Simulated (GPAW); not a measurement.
# Bands of TiSe₂ along high-symmetry lines

TiSe₂ (space group P3̄m1, No. 164), with a = 3.536 Å and c = 6.004 Å. The bands below were computed with PBE in GPAW (a plane-wave cutoff of 420 eV and 12 × 12 × 6 k-points). Dots are the computed points. Zero is the Fermi level.

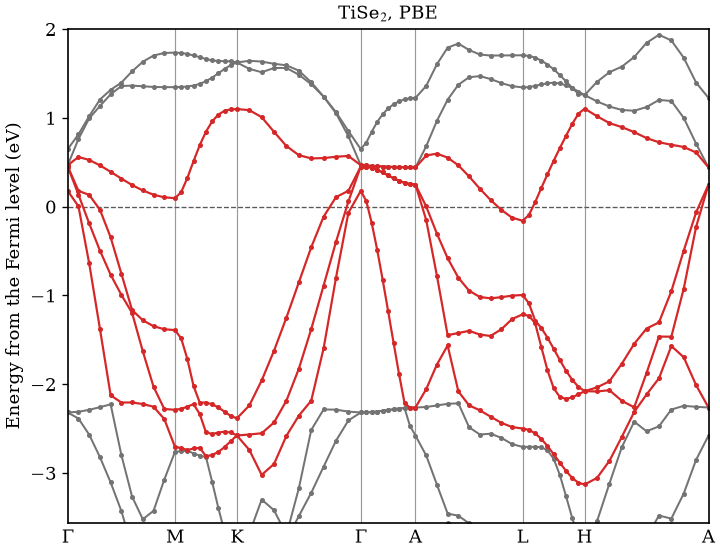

Four bands cross the Fermi level on these lines, so there is no gap. The lowest of them runs from −3.13 eV at H to 0.18 eV at Γ. Another, higher up, runs from −2.58 eV at K to 0.45 eV at Γ. Spin–orbit coupling isn't included.

The run (GPAW, SCF and bands, PBE, TiSe2, 3 atoms, k-mesh 12×12×6, cutoff 420 eV, dense mesh 12×12×8) took 93 s on 4 MPI ranks of Arm Neoverse V2, shared host.
